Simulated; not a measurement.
# CH₅GaO₂: reading failed and doubtful runs

Aim: try 3 inputs for CH₅GaO₂ as typed, read how each ends, and find what has to change.

The runs use an electronic-structure code, Gaussian basis; the settings change from run to run.

## (1) The geometry

The geometry comes from an earlier relaxation with PBE0-D4 in a triple-zeta def2 set; it is a stationary point, not always the lowest conformer.

SMILES `[CH3][Ga]([OH])[OH]`, 9 atoms, charge 0, spin multiplicity 1.

Atoms are counted from 1 here; the program's logs count them from 0.

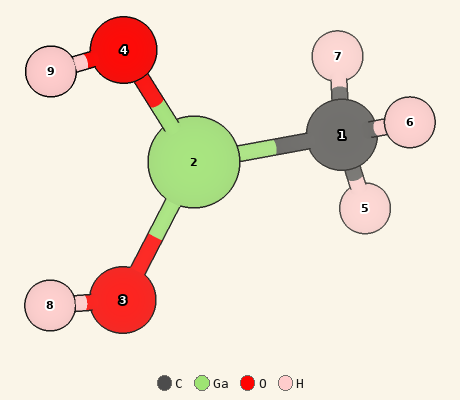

The structure; carbon dark grey, gallium green, oxygen red, hydrogen pink; atoms are numbered from 1 in the order of the file.

As a file:

```csv
atom,x (Å),y (Å),z (Å)
C1,0.13948,0.74057,-1.38561
Ga2,-0.02230,-0.18041,0.31493
O3,0.23788,-1.94754,0.44320
O4,-0.43567,0.70675,1.81480
H5,0.25976,0.02446,-2.19788
H6,1.00530,1.40487,-1.36807
H7,-0.74658,1.34990,-1.56884
H8,0.14120,-2.31448,1.32362
H9,-0.49067,0.16957,2.60696
```

## (2) Try 1

Contents of in.yaml:

```yaml
crystal:
  periodic: [false, false, false]
  atoms:
    - {symbol: C, position_ang: [0.146459, 0.777602, -1.454887]}
    - {symbol: Ga, position_ang: [-0.023420, -0.189428, 0.330681]}
    - {symbol: O, position_ang: [0.249771, -2.044914, 0.465357]}
    - {symbol: O, position_ang: [-0.457454, 0.742092, 1.905541]}
    - {symbol: H, position_ang: [0.272753, 0.025683, -2.307779]}
    - {symbol: H, position_ang: [1.055561, 1.475113, -1.436477]}
    - {symbol: H, position_ang: [-0.783913, 1.417395, -1.647284]}
    - {symbol: H, position_ang: [0.148260, -2.430210, 1.389796]}
    - {symbol: H, position_ang: [-0.515199, 0.178051, 2.737304]}
basis:
  gaussian: {orbitals: STO-3G}
magnetization: {spin_polarized: true, initial_magnetization: 8}
hamiltonian: {xc: {name: B2GP-PLYP}}
```

On the command line:

```
> dft run in.yaml --threads 4 --pin off --events-out ev --progress --plain --max-ram 10444MiB
```

Standard output:

```text
Functional definition: B2GP-PLYP
  name "B2GP-PLYP"
  cite "Karton, Tarnopolsky, Lamère, Schatz & Martin, J. Phys. Chem. A 112, 12868 (2008) doi:10.1021/jp801805p"
  cite "Becke, Phys. Rev. A 38, 3098 (1988) doi:10.1103/PhysRevA.38.3098"
  cite "Lee, Yang & Parr, Phys. Rev. B 37, 785 (1988) doi:10.1103/PhysRevB.37.785"
  parameter a = 0.65
  parameter c = 0.36
  exchange = (1 - a)*b88_x + a*exact_x
  correlation = (1 - c)*lyp_c + c*(mp2_os + mp2_ss)
465 factors; integrals over basis functions are off by at most 3.9e-5 eV
mean field evaluation 1: about -56692.7963 eV, gradient 1.3e2 eV
mean field evaluation 2: about -56693.0565 eV, gradient 1.3e2 eV
mean field evaluation 4: about -56738.8940 eV, gradient 8.9e1 eV
mean field evaluation 8: about -56851.1159 eV, gradient 1.6e1 eV
mean field evaluation 16: about -56857.2063 eV, gradient 7.6e0 eV
mean field evaluation 32: about -56859.7402 eV, gradient 9.4e-3 eV
mean field evaluation 64: about -56859.7415 eV, gradient 3.5e-5 eV
mean field evaluation 96: about -56859.7375 eV, gradient 5.9e-2 eV
mean field evaluation 128: about -56822.7524 eV, gradient 6.5e1 eV
mean field evaluation 160: about -56837.7070 eV, gradient 3.7e1 eV
mean field evaluation 192: about -56859.7353 eV, gradient 7.2e-2 eV
mean field evaluation 224: about -56859.7433 eV, gradient 1.7e-1 eV
mean field -56859.74153747 eV, -2089.5569605848 hartree, gradient 5.4e-8 eV, S^2 20.006422; 14 other end points of the search recorded, 0 dependent functions left out
12 core orbitals not correlated: weight in the atoms' cores, before any rotation towards them, 0.999 or more for the frozen orbitals, at most 0.000 for the correlated occupied ones
reference -56859.74162895 eV, -2089.5569639466 hartree; 21, 13 occupied and 5, 13 virtual orbitals, 465 factors
second order -2.89839729 eV of doubles, -0.00000000 eV of singles
Total energy: -56860.78505197 eV, -2089.5953090355 hartree
```

Run time: 15 s. Hardware: 4 threads of Intel Xeon Platinum 8488C, shared host.

What is wrong: It ended without an error, which proves nothing about the input. The spin is set far too high for this molecule. Its coordinates are also moved off the relaxed structure (shortest distance 1.01 Å, against 0.96 Å), and have to be restored too. It asks for 8 unpaired electrons; the ground state has 0. Its energy belongs to an excited spin state, not the ground state. Fix: set initial_magnetization back to that of the ground state.

## (3) Try 2

Contents of in.yaml:

```yaml
crystal:
  periodic: [false, false, false]
  atoms:
    - {symbol: C, position_ang: [0.140796, 0.454459, -1.044921]}
    - {symbol: Ga, position_ang: [-0.004118, -0.047464, 0.082193]}
    - {symbol: O, position_ang: [0.383750, -1.264235, 0.365044]}
    - {symbol: O, position_ang: [-0.315737, 0.531055, 1.074938]}
    - {symbol: H, position_ang: [0.212569, 0.050889, -1.229766]}
    - {symbol: H, position_ang: [0.619469, 0.929000, -0.926716]}
    - {symbol: H, position_ang: [-0.487662, 1.054444, -0.968937]}
    - {symbol: H, position_ang: [0.149969, -1.122285, 0.939344]}
    - {symbol: H, position_ang: [-0.317417, 0.057619, 2.091695]}
basis:
  gaussian: {orbitals: STO-3G, point_charges: [{charge: 1.00, position_ang: [3.716, 0.442, -0.319]}]}
hamiltonian: {xc: {name: BHLYP}}
output: {forces: true}
```

Same command.

Standard output (excerpt; [...] marks lines left out):

```text
Functional definition: BHLYP
  name "BHLYP"
  cite "Becke, J. Chem. Phys. 98, 1372 (1993) doi:10.1063/1.464304"
  cite "Becke, Phys. Rev. A 38, 3098 (1988) doi:10.1103/PhysRevA.38.3098"
  cite "Lee, Yang & Parr, Phys. Rev. B 37, 785 (1988) doi:10.1103/PhysRevB.37.785"
[...]
474 factors; integrals over basis functions are off by at most 5.5e-5 eV
[...]
mean field -56819.75390059 eV, -2088.0874420342 hartree, gradient 2.4e-5 eV, S^2 0.000000; 0 other end points of the search recorded, 0 dependent functions left out
[...]
reference -56819.75400390 eV, -2088.0874458307 hartree; 29, 29 occupied and 9, 9 virtual orbitals, 474 factors
Total energy: -56819.75400390 eV, -2088.0874458307 hartree
Atom 0 at     0.140796     0.454459    -1.044921 Å, force   -56.492954   183.126469    45.283111 eV/Å
Atom 1 at    -0.004118    -0.047464     0.082193 Å, force    -1.363931   -18.977850   -20.155984 eV/Å
Atom 2 at     0.383750    -1.264235     0.365044 Å, force    36.808420   -53.812963   -50.902033 eV/Å
Atom 3 at    -0.315737     0.531055     1.074938 Å, force   -20.337311    34.721770    71.770261 eV/Å
Atom 4 at     0.212569     0.050889    -1.229766 Å, force    36.033559  -202.275222  -108.474657 eV/Å
Atom 5 at     0.619469     0.929000    -0.926716 Å, force    41.078374    39.653552     2.601983 eV/Å
Atom 6 at    -0.487662     1.054444    -0.968937 Å, force   -12.046413    10.599320    -6.209576 eV/Å
Atom 7 at     0.149969    -1.122285     0.939344 Å, force   -22.582599     3.261848    68.312994 eV/Å
Atom 8 at    -0.317417     0.057619     2.091695 Å, force    -1.129526     3.781580    -2.077815 eV/Å
Dipole moment:    -0.295842     0.117181     0.622468 e Å
```

It took 0.45 s on 4 threads of Intel Xeon Platinum 8488C, shared host.

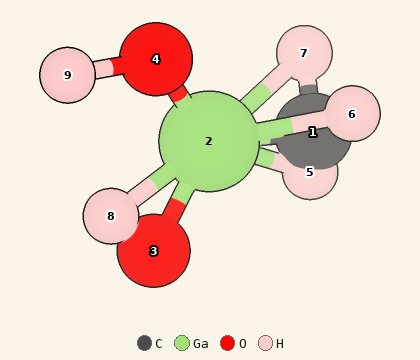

The geometry of this input.

What is wrong: The run converged, but a converged run isn't a right one. The geometry is squeezed well below its size. The shortest distance is 0.45 Å (C1–H5), against 0.96 Å in the relaxed molecule. Its coordinates are also moved off the relaxed structure (shortest distance 0.45 Å, against 0.96 Å), and have to be restored too. Its energy is no property of the relaxed molecule. Fix: use the relaxed coordinates, and remove the point charge.

## (4) Try 3

Contents of in.yaml:

```yaml
crystal:
  periodic: [false, false, false]
  atoms:
    - {symbol: C, position_ang: [0.139485, 0.740573, -1.385607]}
    - {symbol: Ga, position_ang: [-0.022304, -0.180408, 0.314934]}
    - {symbol: O, position_ang: [0.237878, -1.947537, 0.443198]}
    - {symbol: O, position_ang: [-0.435670, 0.706754, 1.814801]}
    - {symbol: H, position_ang: [0.259764, 0.024460, -2.197885]}
    - {symbol: H, position_ang: [1.005296, 1.404870, -1.368073]}
    - {symbol: H, position_ang: [-0.746583, 1.349900, -1.568842]}
    - {symbol: H, position_ang: [0.141200, -2.314485, 1.323616]}
    - {symbol: H, position_ang: [-0.490666, 0.169572, 2.606956]}
basis:
  gaussian: {orbitals: 6-31G}
magnetization: {spin_polarized: true, initial_magnetization: 0}
hamiltonian: {xc: {name: B2PLYP}, dispersion: d2}
accuracy: high
```

Launched as before.

Standard output:

```text
Error: YAML parse error: error: line 16 column 47: hamiltonian.dispersion: `d2` is not `none`, `rvv10`, `d3bj`, `d3bjatm`, `d4` or a map `{method: …, s8: …, a1: …, a2_bohr: …}` (numbers without units, a2 in bohr) or `{method: …, functional: …}`
  --> <input>:16:47
   |
14 |   gaussian: {orbitals: 6-31G}
15 | magnetization: {spin_polarized: true, initial_magnetization: 0}
16 | hamiltonian: {xc: {name: B2PLYP}, dispersion: d2}
   |                                               ^ hamiltonian.dispersion: `d2` is not `none`, `rvv10`, `d3bj`, `d3bjatm`, `d4` or a map `{method: …, s8: …, a1: …, a2_bohr: …}` (numbers without units, a2 in bohr) or `{method: …, functional: …}`
17 | accuracy: high
   |
```

It took 0.05 s on 4 threads of Intel Xeon Platinum 8488C, shared host.

Diagnosis: The program refused the input. d2 isn't among the dispersion terms that the program offers. Fix: name d3bj, d3bjatm, d4 or rvv10, or leave the key out.

## (5) Summary

| try | level | ended | cause | time |
| --- | --- | --- | --- | --- |
| 1 | B2GP-PLYP/STO-3G | converged | the spin is set far too high for this molecule | 15 s |
| 2 | BHLYP/STO-3G | converged | the geometry is squeezed well below its size | 0.45 s |
| 3 | B2PLYP/6-31G | refused | d2 isn't among the dispersion terms that the program offers | 0.05 s |

In words: 2 converged, 1 refused. A refusal costs next to no computing time. The dangerous case is the input that converges on a wrong geometry, charge, spin, basis or grid: often only a look at the input shows it.
